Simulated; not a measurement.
# BiP (model structure) sheet: optical absorption, part 2 of 2

Aim: how much light one layer of BiP (model structure) absorbs, and at which energies. The cell was made here by substitution or stacking, whether or not such a phase is known.

DFT, PBE, plane-wave PAW, default files, scalar-relativistic, independent-particle optical response without local fields.

So far: Set-up; Relaxation.

## 3. Ground state and bands

First the ground state: is it a metal or has it a gap?

This step: DFT, PBE, plane-wave PAW, default files, scalar-relativistic, ground state.

Input file input.yaml:

```yaml
crystal:
  lattice:
    - [3.8822823017, -2.7e-09, 0.0]
    - [1.9411411532, 3.3621550966, 0.0]
    - [0.0, 0.0, 26.5075788741]
  atoms:
    - { symbol: Bi, position: [0.6666666667, 0.6666666667, 0.3525086418] }
    - { symbol: P, position: [0.0, 0.0, 0.2968766262] }
  periodic: [true, true, false]
kpoints:
  mp_grid: { grid: [8, 8, 1] }
  band_path:
    path:
      - [0.0, 0.0, 0.0]
      - [0.0, -0.5, 0.0]
      - [0.33333333, -0.33333333, 0.0]
      - [0.0, 0.0, 0.0]
    npoints: 20
scf:
  occupations: { method: fermi_dirac, width: 0.05 }
  n_extra_bands: 6
hamiltonian:
  xc: pbe
  pseudopotentials: { kind: paw }
output:
  forces: true
  stress: true
  populations: true
  write_bands: true
  write_density: true
  write_potential: true
  elf: true
  volumetric_format: npy
```

Run with:

```sh
$ dft run input.yaml --threads 4 --pin off --max-ram 8192MiB --backend cpu --events-out ev --progress --plain --runs-dir out
```

Numbers of over 12 decimals in the logs are rounded to 6 here.

Log:

```text
[...]
Crystal: 2 atoms, lattice volume = 345.999 Å³
Basis set: ecut = 420 eV, 6809 PW (Γ), exchange–correlation on 54×54×360 points (8 copies of the dense FFT grid, shifted against one another)
Bands: 16, of which v1, the nominal top of the filled ones, is band 10 counted from 1 (9 counted from 0)
Symmetry: 6 space group operations
[...]
k-points: 10 of 64 (time reversal used)
[...]
SCF iter   1: F=—  HF=-13151.766507 eV  |F-HF|=—  |Δ(HF+E_count)|=         —  Δρ=1.15e-3  dr2=9.61e-3  ethr=1.77e-3  ⟨swp⟩=13.2  Hψ=1612  notcnv=0  defer=1
[...]
SCF iter   7: F=-13151.767951 eV  HF=-13151.767951 eV  |F-HF|=4.50e-8  |Δ(HF+E_count)|=   1.54e-6  Δρ=3.05e-6  dr2=2.88e-8  ethr=5.00e-10  ⟨swp⟩=26.1  Hψ=2085  notcnv=0
SCF 1 converged in 7 iterations: F = -13151.767951 eV  dr2 = 2.88e-8
[...]
NSCF: frozen V_eff on 61 k-points
WARN: The output density's exchange-correlation potential varies sharply where the density is thin. Do not read a vacuum level from v_tot or v_xc, or from such a field of the output density. On a cell that repeats whose density bears no net charge and no dipole along the vacuum's axis use v_es (v_loc + v_h of the components); under efield.dipole_correction with no amplitude use v_es + v_field, which holds any externa [...]
SCF converged after 7 iterations
Free energy (F): -13151.767951 eV
[...]
Internal energy: -13151.767951 eV  (E = F + TS)
E sigma→0 (E₀):  -13151.767951 eV
Entropy (-TS):   -0.000000 eV (-0.000 meV/atom)
Fermi energy:    -4.472714 eV
[...]
--- Forces (eV/Å), atoms counted from 1 ---
  atom   1  Bi    -0.00000000     0.00000000    -0.00278666
  atom   2  P      0.00000000    -0.00000000     0.00281835
  max |Σ_I F_I| component: 3.17e-5 eV/Å
--- 2D stress c σ (N/m, compression-positive) ---
       -0.021793      -0.000000       0.000000
       -0.000000      -0.021793       0.000000
        0.000000       0.000000       0.000000
  P = ½ c Tr σ = -0.0218 N/m
--- Band table (eV; the first three rows and the last of 10) ---
  k-point 0: bands = [... 6 lower, -12.1313, -5.5380, -5.2104, -5.2104, -3.7623, -1.6256, -1.6256, -1.0754, ... 2 higher]
  k-point 1: bands = [... 6 lower, -12.1496, -6.4681, -5.5224, -5.4764, -3.0809, -1.8775, -1.3468, -0.8146, ... 2 higher]
  k-point 2: bands = [... 6 lower, -12.3855, -7.8151, -6.1086, -5.5114, -3.5658, -1.4657, -0.9877, -0.2280, ... 2 higher]
  k-point 9: bands = [... 6 lower, -14.0160, -8.6804, -7.1653, -6.6148, -3.0773, -1.4970, -0.9857, 1.6805, ... 2 higher]
  the weakly bound empty levels are not read free of the cell's end (no_gap_told)
--- Löwdin populations: 2 sites ---
  site symbol       q [e]
     0     Bi     14.7024
     1      P      5.1985
  spilling = 0.004957 (of n_electrons = 20.000000)
```

The job ended after 3 s (4 threads of Intel Xeon 6975P-C (Granite Rapids), shared host; peak memory 0.64 GiB).

Numbers from this step:

```
free energy                  : -13151.7680 eV
Fermi energy                 : -4.473 eV
gap by band count            : 1.448 eV
electrons                    : 20
symmetry operations          : 6
gap on the path              : 1.448 eV
least direct gap on the path : 1.448 eV
```

There is a gap, 1.45 eV on the path, so no carriers' term is needed.

The electronic bands at the labelled points (eV, zero at the Fermi level; v1 is the highest filled band, c1 the lowest empty one):

```csv
point,v4,v3,v2,v1,c1,c2,c3,c4
Γ,-7.66,-1.06,-0.74,-0.74,0.71,2.85,2.85,3.40
M,-9.27,-3.72,-2.26,-2.02,1.12,2.36,3.54,5.10
K,-9.68,-4.34,-2.45,-2.37,1.25,3.04,3.68,6.53
Γ,-7.66,-1.06,-0.74,-0.74,0.71,2.85,2.85,3.40
```

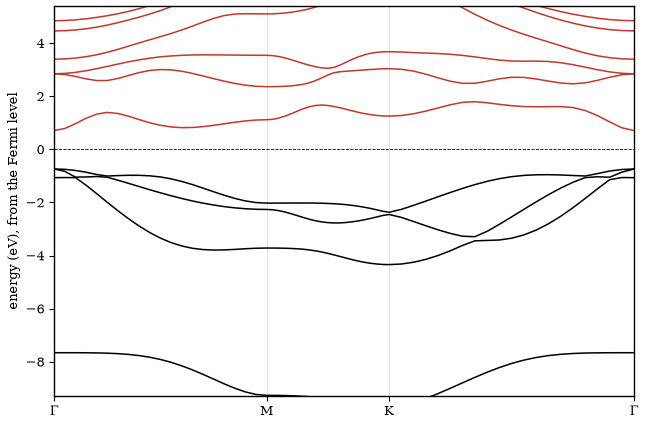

Electronic bands along the path; lines of filled and empty bands in two colours.

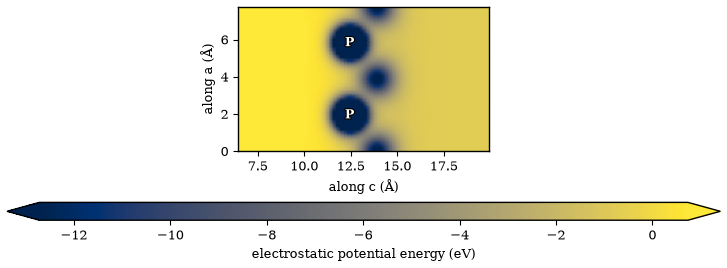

Electrostatic potential energy in the ca plane at fractional y = 0.000, with atoms of P within 0.2 Å of it. With pseudopotentials it is smooth inside the atoms' cores, unlike the true potential. The map starts off the cell's origin, so that atoms lie inside it. The far vacuum is left out of the map.

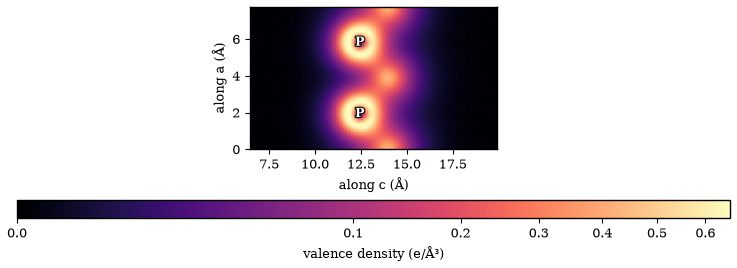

Valence density in the ca plane at fractional y = 0.000, with atoms of P within 0.2 Å of it. It is the smooth field of the valence electrons, not physical close to the nuclei. The map starts off the cell's origin, so that atoms lie inside it. The colour scale is stretched toward low values. The far vacuum is left out of the map.

## 4. Spectrum

With the density converged, the vertical transitions are summed over the zone.

This step: DFT, PBE, plane-wave PAW, default files, scalar-relativistic, independent-particle optical response without local fields.

input.yaml, the sections that differ from step 3:

```yaml
kpoints:
  mp_grid: { grid: [8, 8, 1] }
scf:
  occupations: { method: fixed }
output:
  optics:
    e_range: [0, 10]
    de: 0.05
    sigma: 0.15
    nscf_kmesh: { grid: [15, 15, 1] }
    bands: { spectra_wanted_up_to: 10 }
# crystal, hamiltonian: as in step 3
```

Log:

```text
[...]
Crystal: 2 atoms, lattice volume = 345.999 Å³
Basis set: ecut = 420 eV, 6809 PW (Γ)
Bands: 14, of which v1, the nominal top of the filled ones, is band 10 counted from 1 (9 counted from 0)
Symmetry: 6 space group operations
[...]
k-points: 10 of 64 (time reversal used)
[...]
SCF iter   1: F=—  HF=-13151.766501 eV  |F-HF|=—  |Δ(HF+E_count)|=         —  Δρ=1.12e-3  dr2=8.77e-3  ethr=1.77e-3  ⟨swp⟩=8.2  Hψ=933  notcnv=0  defer=17
[...]
SCF iter  10: F=-13151.767984 eV  HF=-13151.767984 eV  |F-HF|=3.09e-11  |Δ(HF+E_count)|=  2.36e-11  Δρ=3.68e-8  dr2=4.14e-12  ethr=1.00e-12  ⟨swp⟩=13.6  Hψ=1193  notcnv=0
SCF 1 converged in 10 iterations: F = -13151.767984 eV  dr2 = 4.14e-12
[...]
output.optics: what the bands over the 40 summed would add to eps1, eps2 and the energy-loss function is held between a lower and an upper bound (8 Lanczos steps). eps1, eps2 and their loss function (loss_summed_bands) are given on every row as the summed bands alone make them. Along an axis, on a row where the two bounds hold the loss function to about 1 % of the greater of itself and 0.5 % of |1/eps|, its cell (loss_completed) is given, with the completed eps1 and eps2 that it is formed of (a cell that is left empty reads nan in the table and null in the record). The two bounds hold it so along every axis on all 201 rows up to 10.000 eV. [rest of the remark cut]
SCF converged after 10 iterations
Free energy (F): -13151.767984 eV
[...]
Internal energy: -13151.767984 eV  (E = F + TS)
E sigma→0 (E₀):  -13151.767984 eV
Fermi energy:    -5.210545 eV
[...]
--- Band table (eV; the first three rows and the last of 10) ---
  k-point 0: bands = [... 6 lower, -12.1314, -5.5381, -5.2105, -5.2105, -3.7624, -1.6257, -1.6257, -1.0756]
  k-point 1: bands = [... 6 lower, -12.1497, -6.4683, -5.5226, -5.4765, -3.0810, -1.8776 (-1.8776°), -1.3469, -0.8152]
  k-point 2: bands = [... 6 lower, -12.3857, -7.8153, -6.1088, -5.5115, -3.5660, -1.4657 (-1.4656°), -0.9878, -0.2283]
  k-point 9: bands = [... 6 lower, -14.0161, -8.6805, -7.1655, -6.6149, -3.0774, -1.4971, -0.9858, 1.6805]
  ° read free of the cell's end (the report's vacuum.weakly_bound_levels)
```

The job ended after 14 s (4 threads; peak memory 1.2 GiB; 54 s of CPU time).

This step gave:

- static polarisability along x: 5.733 Å
- onset (0.5 % absorbance, or the direct gap if higher): 1.448 eV
- strongest absorbance peak: 3.470 eV
- peak absorbance: 18.40 %
- least direct gap on the mesh: 1.448 eV
- bands summed: 40
- spectra valid up to: 14.63 eV
- program's estimate of the k-sum error in Im epsilon: 0.04 %
- electrons in the f-sum: 11.65

The absorbance of the free sheet, E ∥ x or y has structure finer than the step of the table below, so its rows give means over 0.5 eV, whole bins alone (the curve runs from 0 to 10 eV). Peaks (eV: height): 2.60: 17.9, 3.45: 18.4, 7.25: 5.44.

The absorbance of the free sheet, E ∥ x or y by photon energy; means over each step:

```csv
photon energy (eV),"absorbance of the free sheet, E ∥ x or y (%)"
0.5,0
1.0,0.00689
1.5,1.68
2.0,5.65
2.5,14.1
3.0,13.2
3.5,16.6
4.0,13.7
4.5,12.4
5.0,11.1
5.5,6.57
6.0,3.24
6.5,3.12
7.0,3.90
7.5,4.41
8.0,3.78
8.5,2.97
9.0,3.17
9.5,4.12
```

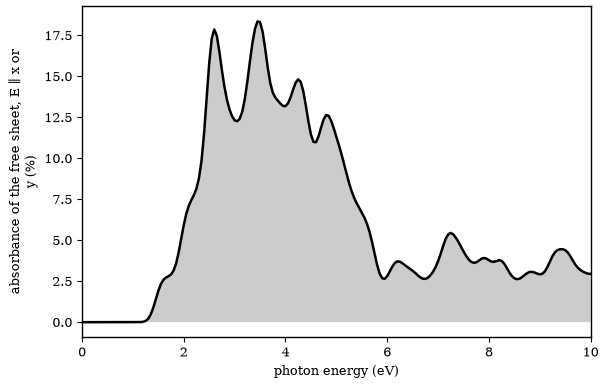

Absorbance of the free sheet, E ∥ x or y, plotted against photon energy.

The Im polarisability per area, E ∥ x or y has structure finer than the step of the table below, so its rows give means over 0.5 eV, whole bins alone (the curve runs from 0 to 10 eV). Peaks (eV: height): 2.60: 13.3, 3.45: 10.4.

Table of Im polarisability per area, E ∥ x or y by photon energy; means over each step:

```csv
photon energy (eV),"Im polarisability per area, E ∥ x or y (Å)"
0.5,0
1.0,0.00888
1.5,1.71
2.0,4.67
2.5,10.4
3.0,8.04
3.5,9.10
4.0,6.29
4.5,5.03
5.0,3.97
5.5,2.03
6.0,0.878
6.5,0.783
7.0,0.910
7.5,0.971
8.0,0.772
8.5,0.567
9.0,0.571
9.5,0.712
```

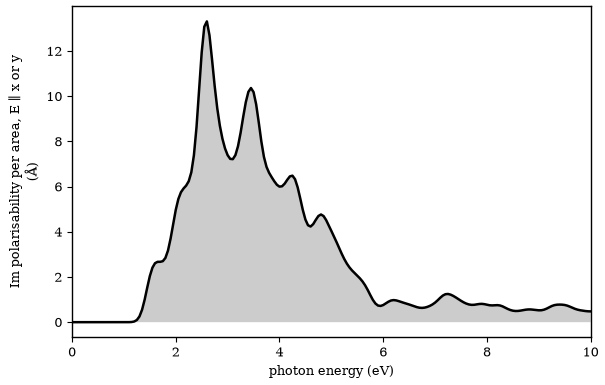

Im polarisability per area, E ∥ x or y against photon energy.

The Re polarisability per area, E ∥ x or y by photon energy:

```csv
photon energy (eV),"Re polarisability per area, E ∥ x or y (Å)"
0.0,5.73
0.5,5.94
1.0,6.74
1.5,9.03
2.0,9.67
2.5,8.88
3.0,1.55
3.5,-0.719
4.0,-1.69
4.5,-3.19
5.0,-3.59
5.5,-3.35
6.0,-2.14
6.5,-1.69
7.0,-0.918
7.5,-1.36
8.0,-1.13
8.5,-1.03
9.0,-0.771
9.5,-0.865
10.0,-0.809
```

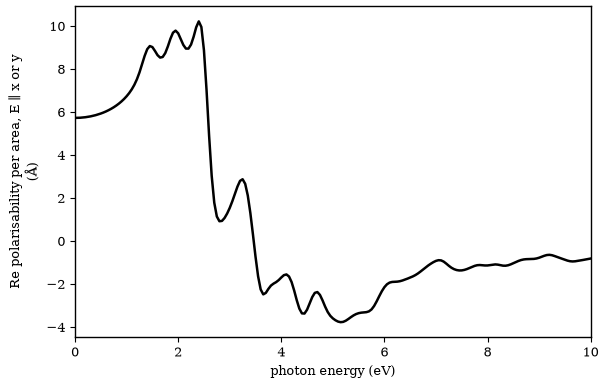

Re polarisability per area, E ∥ x or y, plotted against photon energy.

## 5. Static response with local fields

A static field by perturbation theory: the induced potential is included, and the Born charges come with it.

This step: DFT, PBE, plane-wave PAW, default files, scalar-relativistic, static field response by perturbation theory with local fields.

Changes to input.yaml since step 4:

```diff
@@ -16,8 +16,2 @@
   pseudopotentials: { kind: paw }
-output:
-  optics:
-    e_range: [0, 10]
-    de: 0.05
-    sigma: 0.15
-    nscf_kmesh: { grid: [15, 15, 1] }
-    bands: { spectra_wanted_up_to: 10 }
+dielectric: {}
```

Log:

```text
[...]
Crystal: 2 atoms, lattice volume = 345.999 Å³
Basis set: ecut = 420 eV, 6809 PW (Γ), exchange–correlation on 54×54×360 points (8 copies of the dense FFT grid, shifted against one another)
Bands: 14, of which v1, the nominal top of the filled ones, is band 10 counted from 1 (9 counted from 0)
Symmetry: 6 space group operations
k-points: 21 of 64 (irreducible under 2 space group operations, time reversal used)
[...]
SCF iter   1: F=—  HF=-13151.766599 eV  |F-HF|=—  |Δ(HF+E_count)|=         —  Δρ=1.12e-3  dr2=8.76e-3  ethr=1.77e-3  ⟨swp⟩=8.3  Hψ=1975  notcnv=0  defer=37
[...]
SCF iter  10: F=-13151.767951 eV  HF=-13151.767951 eV  |F-HF|=3.09e-11  |Δ(HF+E_count)|=  3.00e-10  Δρ=3.33e-8  dr2=3.30e-12  ethr=1.00e-12  ⟨swp⟩=14.2  Hψ=2089  notcnv=0
SCF 1 converged in 10 iterations: F = -13151.767951 eV  dr2 = 3.30e-12
[...]
DFPT response loops at Γ: preconditioner auto → none (the input reference at scf.mixing.eps_inf says where Resta's filter doesn't serve); β = 0.50; Broyden in place of MSR1
── the response to a field inside a basis, on 14×14×1 k-points: an SCF that follows is theirs, and a resumed run solves both again ──
Bands: 11, of which v1, the nominal top of the filled ones, is band 10 counted from 1 (9 counted from 0)
k-points: 56 of 196 (irreducible under 2 space group operations, time reversal used)
[...]
Eigensolver: Dense (56 Hₖ)
SCF iter   1: F=—  HF=-13151.769853 eV  |F-HF|=—  |Δ(HF+E_count)|=         —  Δρ=7.40e-5  dr2=3.13e-5  ethr=1.00e-1
[...]
SCF iter   5: F=-13151.769851 eV  HF=-13151.769851 eV  |F-HF|=2.54e-9  |Δ(HF+E_count)|=   5.45e-8  Δρ=1.42e-6  dr2=5.00e-9  ethr=6.65e-10
SCF 1 converged in 5 iterations: F = -13151.769851 eV  dr2 = 5.00e-9
[...]
SCF converged after 10 iterations
Free energy (F): -13151.767951 eV
[...]
Internal energy: -13151.767951 eV  (E = F + TS)
E sigma→0 (E₀):  -13151.767951 eV
Fermi energy:    -5.210607 eV
[...]
--- Band table (eV; the first three rows and the last of 21) ---
  k-point 0: bands = [... 6 lower, -12.1315, -5.5382, -5.2106, -5.2106, -3.7625, -1.6258, -1.6258, -1.0761]
  k-point 1: bands = [... 6 lower, -12.1498, -6.4683, -5.5226, -5.4766, -3.0811, -1.8777 (-1.8777°), -1.3470, -0.8153]
  k-point 2: bands = [... 6 lower, -12.3857, -7.8154, -6.1088, -5.5116, -3.5660, -1.4659 (-1.4658°), -0.9879, -0.2286]
  k-point 20: bands = [... 6 lower, -13.4714, -8.2921, -7.6392, -6.0958, -2.7922, -1.9053, -0.8909, 1.1225]
  ° read free of the cell's end (the report's vacuum.weakly_bound_levels)
--- Dielectric response (ions clamped): 3 representative field directions + reference, inside a basis on a mesh of 196 k-points (Σ response iterations 15) ---
  ε∞ (high-frequency dielectric tensor):
        3.495182     0.000000     0.000000
        0.000000     3.495182    -0.000000
        0.000000    -0.000000     1.160343
  α∞ (the layer's polarisability for a field applied outside it; Å, Gaussian; ε∞ is over the cell's 26.508 Å):
        5.263352     0.000000     0.000000
        0.000000     5.263352    -0.000000
        0.000000    -0.000000     0.338229
  Born effective charges Z* (e; rows j = field, columns β = displacement):
    site 0:
         1.62429   -0.00000    0.00000
        -0.00000    1.62429   -0.00000
         0.00000   -0.00000    0.01556
    site 1:
        -1.62429    0.00000   -0.00000
         0.00000   -1.62429    0.00000
        -0.00000    0.00000   -0.01556
  Z* charge neutrality: 3.481e-3 e pre-enforcement
  solved inside a basis spanned on kpoints, on 14×14×1 k-points, its susceptibility summed on 20×20×1: ε∞ is read to err by 1.2e-2, Z* by 1.8e-2 e (field_mesh: kpoints solves on kpoints); Z* is corrected for what the basis lacks
```

Run time: 21 s. Hardware: 4 threads; peak memory 1 GiB; 76 s of CPU time.

Read-outs, printed or worked out from the files:

| Property | Result |
| --- | --- |
| static polarisability along x | 5.263 Å |

Polarisability per area with local fields (Å):

```
5.26 0.00 0.00
0.00 5.26 0.00
0.00 0.00 0.34
```

Diagonal elements. Born, by row:

```csv
atom,Z*xx (e),Z*yy (e),Z*zz (e)
Bi1,1.624,1.624,0.016
P2,-1.624,-1.624,-0.016
```

The principal values of the polarisability per area with local fields are 0.34, 5.26 and 5.26 Å.

## 6. Summary of results

```
gap on the path                                                   : 1.45 eV
least direct gap on the path                                      : 1.45 eV
static polarisability along x                                     : 5.73 Å
onset (0.5 % absorbance, or the direct gap if higher)             : 1.45 eV
strongest absorbance peak                                         : 3.47 eV
peak absorbance                                                   : 18.4 %
static polarisability along x (static response with local fields) : 5.26 Å
```

At this level (PBE, independent particles) the BiP sheet has a static in-plane polarisability of 5.73 Å (5.26 Å with local fields) and absorbs 8.2 % of green light at normal incidence. The gap on the path is direct, 1.45 eV. Lines 0.15 eV wide carry a tail of absorption under the direct gap, past the threshold already at 1.35 eV. In the base run the highest peak of the absorbance is 18.4 % of normally incident light, at 3.47 eV (E ∥ x, up to 10 eV). With local fields and the functional's kernel the static response is 5.26 against 5.73 for independent particles (-8 %). In the base spectrum excitons and phonon-assisted transitions are missing, and so are local fields; PBE gaps are as a rule too small, which pulls the onset down and the polarisability up, while the missing spin-orbit coupling works the other way with such heavy atoms. In the base run ε includes the program's bounded estimate of what the bands above those summed add. Spin-orbit coupling is left out although heavy atoms are present. In the base run the cell is 26.5 Å high, and the in-plane polarisability is (ε − 1) times that height over 4π; a run in another cell uses its own height.

[Logs are printed without paths, hosts, clocks, repeated set-up lines and the standing remarks that a program may print on its own settings, such as how far it seeks lower states.]

[Hosts, paths, dates, database ids (printed as entryN), source tags and the programs' standing remarks are cut or masked in the printed files.]
